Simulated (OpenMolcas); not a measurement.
**Ag⁴⁺ among point charges: CASSCF and CASPT2 levels and susceptibility**

Aim: the splitting of the states of Ag⁴⁺ in the field of 6 point charges, its lowest levels with spin-orbit coupling and its magnetic susceptibility.

The numbers are computed with OpenMolcas 26.06 (state-averaged CASSCF and CASPT2, spin-orbit coupling by RASSI with atomic mean-field integrals), except any that are marked as measured or tabulated.

### 1 The atom as given

| Property | Result |
| --- | --- |
| Species | Ag⁴⁺ (silver, Z = 47, 43 electrons) |
| Basis | ANO-RCC-VDZP [6s5p3d1f], 43 functions |
| Scalar Hamiltonian | DKH2, point nucleus |
| Inactive shells | 1s 2s 2p 3s 3p 3d 4s 4p |
| Active space | 7 electrons in 5 orbitals (4d) |
| Some configurations of this space | 4d⁷ |
| Orbitals | optimised for each spin and parity, averaged over all roots |

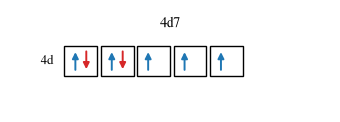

Occupation of the outer shells (arrows by Hund's rule).

The ion sits among 6 point charges of -0.85 e arranged as an octahedron (Oh), 2.05 Å from the ion.

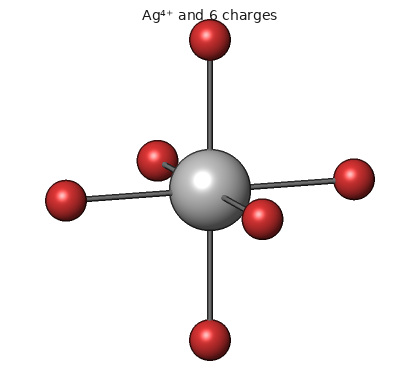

The ion and the point charges (red).

The work runs as a chain of OpenMolcas steps in one folder; each step below is one input file. Labels, J, g values, rates, χT and fits are worked out afterwards by a script from the matrices that RASSI stores. The input lists half of the charges; inversion (Group=XYZ) makes the rest.

### 2 One- and two-electron integrals

The input, a.inp:

```
&GATEWAY
Coord
1

Ag 0.0 0.0 0.0
Basis=ANO-RCC-VDZP
Group=XYZ
NoMove
AngMom=0.0 0.0 0.0
AMFI
XField
3 Angstrom 0
2.050000 0.000000 0.000000 -0.850000
0.000000 2.050000 0.000000 -0.850000
0.000000 0.000000 2.050000 -0.850000
&SEWARD
```

On the command line:

```
> OMP_NUM_THREADS=1 MOLCAS_MEM=1689 MOLCAS_PROJECT=a pymolcas a.inp > a.log
```

The log of the run:

```text
Basis set label: AG.ANO-RCC...6S5P3D1F.

      Electronic valence basis set:
      ------------------
      Associated Effective Charge  47.000000 au
      Associated Actual Charge     47.000000 au
      Nuclear Model: Point charge

      Shell  nPrim  nBasis  Cartesian Spherical Contaminant
         s      21       6        X
         p      18       5        X
         d      13       3                 X
         f       6       1                 X
                  Relativistic Douglas-Kroll-Hess integrals:
                    - DKH order of Hamiltonian: 2
                    - DKH order of Properties : 0
                  Atomic mean-field integrals
```

### 3 Reference wave functions, quartets of even parity, 10 roots

The input, a.inp:

```
&RASSCF
FileOrb=start.orb
Symmetry=1
Spin=4
nActEl=7 0 0
Inactive=9 9
Ras2=5 0
CIRoot=10 10 1
SDav=10
CIMx=300
Iter=120 100
PrWF=0.3
OrbListing=Nothing
MaxOrb=0
>>> COPY $Project.JobIph JOB001
```

start.orb holds the contracted functions of the basis, ordered by shell, or the orbitals of the step before.

The log of the run, shortened:

```text
[...]
      Number of active orbitals                  5
[...]
      Spin quantum number                      1.5
[...]
      Active orbitals                            5   0
[...]
      Number of CSFs                            10
      Number of root(s) required                10
[...]
      Convergence after  8 iterations
[...]
      Natural orbitals and occupation numbers for root  1
      sym 1:   1.948020   1.051980   1.000000   1.051980   1.948020
      Natural orbitals and occupation numbers for root  2
      sym 1:   1.862328   1.137672   1.137672   1.862328   1.000000
      Natural orbitals and occupation numbers for root  3
      sym 1:   1.042503   1.957497   1.042503   1.957497   1.000000
::    RASSCF root number  1 Total energy:  -5313.13126788
::    RASSCF root number  2 Total energy:  -5313.13126788
::    RASSCF root number  3 Total energy:  -5313.13126788
[...]
::    RASSCF root number  7 Total energy:  -5313.11270117
::    RASSCF root number  8 Total energy:  -5313.05147377
::    RASSCF root number  9 Total energy:  -5313.05147377
::    RASSCF root number 10 Total energy:  -5313.05147377
```

### 4 Reference wave functions, doublets of even parity, 40 roots

The input, a.inp:

```
&RASSCF
FileOrb=start.orb
Symmetry=1
Spin=2
nActEl=7 0 0
Inactive=9 9
Ras2=5 0
CIRoot=40 40 1
SDav=40
CIMx=300
Iter=120 100
PrWF=0.3
OrbListing=Nothing
MaxOrb=0
>>> COPY $Project.JobIph JOB002
```

On the command line:

```
> OMP_NUM_THREADS=1 MOLCAS_MEM=1689 MOLCAS_PROJECT=a pymolcas a.inp > a.log
```

The log of the run, shortened:

```text
[...]
      Number of active orbitals                  5
[...]
      Spin quantum number                      0.5
[...]
      Active orbitals                            5   0
[...]
      Number of CSFs                            40
      Number of root(s) required                40
[...]
      Convergence after  7 iterations
[...]
      Natural orbitals and occupation numbers for root  1
      sym 1:   1.795355   1.719562   1.155667   1.777397   0.552020
      Natural orbitals and occupation numbers for root  2
      sym 1:   1.732854   1.155667   0.552020   1.750812   1.808647
      Natural orbitals and occupation numbers for root  3
      sym 1:   1.466160   1.601605   1.123978   1.503965   1.304292
::    RASSCF root number  1 Total energy:  -5313.05207796
::    RASSCF root number  2 Total energy:  -5313.05207796
::    RASSCF root number  3 Total energy:  -5313.04873858
[...]
::    RASSCF root number 27 Total energy:  -5313.00936593
::    RASSCF root number 28 Total energy:  -5313.00936593
::    RASSCF root number 29 Total energy:  -5312.94934399
::    RASSCF root number 30 Total energy:  -5312.94934399
```

### 5 State interaction with spin-orbit coupling

The input, a.inp:

```
&RASSI
NrOfJobIphs=2 10 40
1 2 3 4 5 6 7 8 9 10
1 2 3 4 5 6 7 8 9 10 11 12 13 14 15 16 17 18 19 20 21 22 23 24 25 26 27
28 29 30 31 32 33 34 35 36 37 38 39 40
IphNames
JOB001
JOB002
EJob
SpinOrbit
DIPRint=1.0
SOCoupling=1000.0
Subsets=2
Property=9
'ANGMOM' 1 'ANGMOM' 2 'ANGMOM' 3 'MLTPL  1' 1 'MLTPL  1' 2 'MLTPL  1' 3
'AMFI' 1 'AMFI' 2 'AMFI' 3
SOProperty=3
'ANGMOM' 1 'ANGMOM' 2 'ANGMOM' 3
```

The log of the run:

```text
SPIN-FREE ENERGIES:
  (Shifted by EMIN (a.u.) =      -5313.1312678814)

 SF State       Relative EMIN(au)   Rel lowest level(eV)    D:o, cm**(-1)      L_eff

     1             0.0000000000        0.0000000000              0.0000         3.0
     2             0.0000000000        0.0000000000              0.0000         3.0
     3             0.0000000000        0.0000000000              0.0000         3.0
     4             0.0083586087        0.2274493291           1834.5026         3.0
     5             0.0083586087        0.2274493291           1834.5026         3.0
     6             0.0083586087        0.2274493291           1834.5026         3.0
     7             0.0185667159        0.5052260772           4074.9231         3.0
    11             0.0791899226        2.1548675711          17380.1791         4.0
    12             0.0791899226        2.1548675711          17380.1791         4.0
    10             0.0797941110        2.1713083733          17512.7831         1.0
     8             0.0797941110        2.1713083733          17512.7831         1.0
     9             0.0797941110        2.1713083733          17512.7831         1.0
    13             0.0825292994        2.2457366436          18113.0876         4.0
    14             0.0825292994        2.2457366436          18113.0876         4.0
    15             0.0825292994        2.2457366436          18113.0876         4.0
    16             0.0833724982        2.2686812511          18298.1483         4.1
    17             0.0833724982        2.2686812511          18298.1483         4.1
    18             0.0833724982        2.2686812511          18298.1483         4.1
    19             0.0866490018        2.3578394563          19017.2577         4.0
    20             0.1053843434        2.8676540721          23129.1899         2.9
    21             0.1053843434        2.8676540721          23129.1899         2.9
    22             0.1053843434        2.8676540721          23129.1899         2.9
    23             0.1078463295        2.9346481275          23669.5334         5.0
    24             0.1078463295        2.9346481275          23669.5334         5.0
    25             0.1078463295        2.9346481275          23669.5334         5.0
    26             0.1091769787        2.9708569372          23961.5772         4.7
    27             0.1091769787        2.9708569372          23961.5772         4.7
    28             0.1091769787        2.9708569372          23961.5772         4.7
    29             0.1106281069        3.0103441455          24280.0630         4.9
    30             0.1106281069        3.0103441455          24280.0630         4.9
    31             0.1164688434        3.1692786828          25561.9565         4.1
    32             0.1164688434        3.1692786828          25561.9565         4.1
    33             0.1164688434        3.1692786828          25561.9565         4.1
    34             0.1203596657        3.2751533516          26415.8933         2.2
    35             0.1203596657        3.2751533516          26415.8933         2.2
    36             0.1219019508        3.3171210662          26754.3857         2.5
    37             0.1219019508        3.3171210662          26754.3857         2.5
    38             0.1219019508        3.3171210662          26754.3857         2.5
    39             0.1819238923        4.9504013011          39927.6792         3.0
    40             0.1819238923        4.9504013011          39927.6792         3.0
Eigenvalues of complex Hamiltonian:
   -----------------------------------
  (Shifted by EMIN (a.u.) =      -5313.1312678814)

 SO State       Relative EMIN(au)   Rel lowest level(eV)    D:o, cm**(-1)     J-value

     1            -0.0169230020        0.0000000000              0.0000         3.6
     2            -0.0169230020        0.0000000000              0.0000         3.6
     3            -0.0146793016        0.0610541981            492.4353         3.3
     4            -0.0146793016        0.0610541981            492.4353         3.9
     5            -0.0146793016        0.0610541981            492.4353         3.6
     6            -0.0146793016        0.0610541981            492.4353         3.5
     7            -0.0098787078        0.1916850120           1546.0439         3.8
     8            -0.0098787078        0.1916850120           1546.0439         3.2
     9            -0.0098787078        0.1916850120           1546.0439         3.3
    10            -0.0098787078        0.1916850120           1546.0439         3.7
    11             0.0028806564        0.5388849996           4346.4006         2.7
    12             0.0028806564        0.5388849996           4346.4006         2.7
    13             0.0057019315        0.6156558052           4965.5989         2.9
    14             0.0057019315        0.6156558052           4965.5989         2.6
    15             0.0057019315        0.6156558052           4965.5989         2.9
    16             0.0057019315        0.6156558052           4965.5989         2.7
    17             0.0064956727        0.6372546028           5139.8050         2.8
    18             0.0064956727        0.6372546028           5139.8050         2.8
    19             0.0141742641        0.8461997189           6825.0610         2.1
    20             0.0141742641        0.8461997189           6825.0610         2.1
    21             0.0157248066        0.8883921309           7165.3658         2.2
    22             0.0157248066        0.8883921309           7165.3658         2.2
    23             0.0157248066        0.8883921308           7165.3658         1.4
    24             0.0157248066        0.8883921309           7165.3658         1.4
    25             0.0261792298        1.1728714791           9459.8464         1.8
    26             0.0261792298        1.1728714791           9459.8464         1.3
    27             0.0261792298        1.1728714791           9459.8464         1.3
    28             0.0261792298        1.1728714791           9459.8464         1.8
    29             0.0695237486        2.3523359214          18972.8687         2.4
    30             0.0695237486        2.3523359214          18972.8687         2.4
    31             0.0695237486        2.3523359214          18972.8687         2.4
    32             0.0695237486        2.3523359214          18972.8687         2.4
    33             0.0700914892        2.3677849310          19097.4734         2.6
    34             0.0700914892        2.3677849310          19097.4734         2.7
    35             0.0700914892        2.3677849310          19097.4734         2.6
    36             0.0700914892        2.3677849310          19097.4734         2.6
    37             0.0722292987        2.4259576912          19566.6683         2.0
    38             0.0722292987        2.4259576912          19566.6683         2.0
    39             0.0728402076        2.4425813670          19700.7473         2.6
    40             0.0728402076        2.4425813670          19700.7473         2.6
    41             0.0728402076        2.4425813670          19700.7473         2.3
Weights of the five most important spin-orbit-free states for each spin-orbit state.

 SO State  Total energy (au)           Spin-free states, spin, and weights
 -------------------------------------------------------------------------------------------------------
    1        -0.016923       2 1.5  0.2980    1 1.5  0.2980    3 1.5  0.2980    4 1.5  0.0261    6 1.5  0.0261
    2        -0.016923       1 1.5  0.2980    2 1.5  0.2980    3 1.5  0.2980    4 1.5  0.0261    6 1.5  0.0261
    3        -0.014679       3 1.5  0.3680    2 1.5  0.2342    5 1.5  0.1163    6 1.5  0.1119    4 1.5  0.0837
    4        -0.014679       1 1.5  0.3773    2 1.5  0.2135    4 1.5  0.1288    5 1.5  0.0971    6 1.5  0.0860
    5        -0.014679       3 1.5  0.4044    2 1.5  0.1928    6 1.5  0.1093    5 1.5  0.1015    4 1.5  0.1011
    6        -0.014679       1 1.5  0.3844    2 1.5  0.2349    6 1.5  0.1087    4 1.5  0.1022    5 1.5  0.1009
    7        -0.009879       5 1.5  0.1938    6 1.5  0.1591    1 1.5  0.1278    3 1.5  0.1264    2 1.5  0.1238
    8        -0.009879       4 1.5  0.1860    6 1.5  0.1546    2 1.5  0.1278    3 1.5  0.1258    5 1.5  0.1248
    9        -0.009879       5 1.5  0.2366    2 1.5  0.1277    6 1.5  0.1268    3 1.5  0.1255    1 1.5  0.1248
   10        -0.009879       4 1.5  0.2199    6 1.5  0.1801    1 1.5  0.1270    3 1.5  0.1262    2 1.5  0.1247
   11         0.002881       3 1.5  0.2389    2 1.5  0.2389    1 1.5  0.2389    5 1.5  0.0914    6 1.5  0.0914
   12         0.002881       3 1.5  0.2389    2 1.5  0.2389    1 1.5  0.2389    5 1.5  0.0914    6 1.5  0.0914
```

Time for these steps: 6.6 s (1 thread of AMD EPYC 9R45 (Zen 5), shared host).

States without spin-orbit coupling:

```
state  degeneracy  E (cm-1)  free-ion L (%)
  4T1           3         0         F (100)
  4T2           3      1835         F (100)
  4A2           1      4075         F (100)
   2E           2     17380          G (83)
  4T1           3     17513         P (100)
  2T2           3     18113          G (98)
  2T1           3     18298          G (91)
  2A1           1     19017         G (100)
  2T1           3     23129          P (67)
  2T1           3     23670          H (95)
  2T2           3     23962          H (88)
   2E           2     24280          H (88)
  2T1           3     25562          H (64)
   2E           2     26416          D (94)
  2T2           3     26754          D (88)
  2T1           3     39928          F (99)
  2T2           3     40023         F (100)
  2A2           1     40412         F (100)
  2T2           3     62627         D (100)
   2E           2     62673         D (100)
```

With spin-orbit coupling:

| E (cm-1) | Degeneracy | Label | 2S+1 | g |
| --- | --- | --- | --- | --- |
| 0.0 | 2 | Γ6 | 4 | 4.99 4.99 4.99 |
| 492.4 | 4 | Γ8 | 4 |  |
| 1546 | 4 | Γ8 | 4 |  |
| 4346 | 2 | Γ7 | 4 | 2.10 2.10 2.10 |
| 4966 | 4 | Γ8 | 4 |  |
| 5140 | 2 | Γ6 | 4 | 3.00 3.00 3.00 |
| 6825 | 2 | Γ7 | 4 | 0.12 0.12 0.12 |
| 7165 | 4 | Γ8 | 4 |  |
| 9460 | 4 | Γ8 | 4 |  |
| 18973 | 4 | Γ8 | 2 |  |
| 19097 | 4 | Γ8 | 2 |  |
| 19567 | 2 | Γ7 | 4 | 2.63 2.63 2.63 |
| 19701 | 4 | Γ8 | 4 |  |
| 20073 | 4 | Γ8 | 2 |  |
| 20798 | 2 | Γ6 | 2 | 3.83 3.83 3.83 |
| 21988 | 2 | Γ6 | 4 | 2.43 2.43 2.43 |
| 23240 | 4 | Γ8 | 2 |  |
| 23434 | 2 | Γ7 | 2 | 2.39 2.39 2.39 |
| 23696 | 2 | Γ6 | 2 | 2.21 2.21 2.21 |
| 26232 | 4 | Γ8 | 2 |  |
| 26387 | 2 | Γ6 | 2 | 3.67 3.67 3.67 |
| 26403 | 4 | Γ8 | 2 |  |
| 26670 | 2 | Γ7 | 2 | 3.63 3.63 3.63 |
| 27848 | 4 | Γ8 | 2 |  |

Principal g values are given for doublets only; a zero marks a field direction without first-order Zeeman splitting.

Powder χT (cm³ K/mol): 2.35 at 2 K, 2.38 at 5 K, 2.42 at 10 K, 2.51 at 20 K, 2.76 at 50 K, 3.19 at 100 K, 3.60 at 150 K, 3.94 at 200 K, 4.20 at 250 K, 4.40 at 300 K.

A ligand-field fit to the states below 45000 cm-1 gives 10Dq = 2150 cm-1, B = 1070 cm-1 and C = 4318 cm-1 (C/B = 4.04), with a deviation of 38 cm-1.

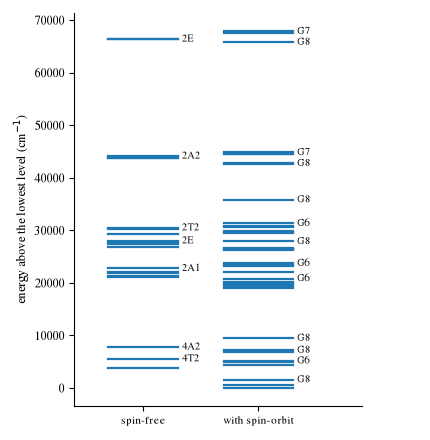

The states in the field without (left) and with (right) spin-orbit coupling.

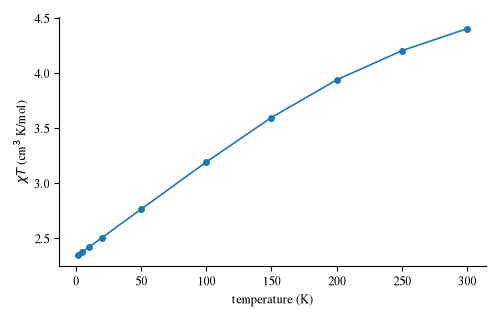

χT against temperature.

Orbitals of the lowest block (energies include the constant potential of the surroundings):

```
shell     space  energy (hartree)  mean occupation  ⟨r²⟩ (bohr²)
   1s  inactive         -942.7569            2.000       0.00127
   2s  inactive         -142.6623            2.000        0.0213
   2p  inactive         -127.8863            6.000        0.0169
   3s  inactive          -28.1683            2.000         0.154
   3p  inactive          -23.1770            6.000         0.155
   3d  inactive          -15.2798           10.000         0.142
   4s  inactive           -5.0235            2.000         0.943
   4p  inactive           -3.4554            6.000          1.10
   4d      RAS2                              7.000          1.75
```

(Part 1 of 2 ends here.)
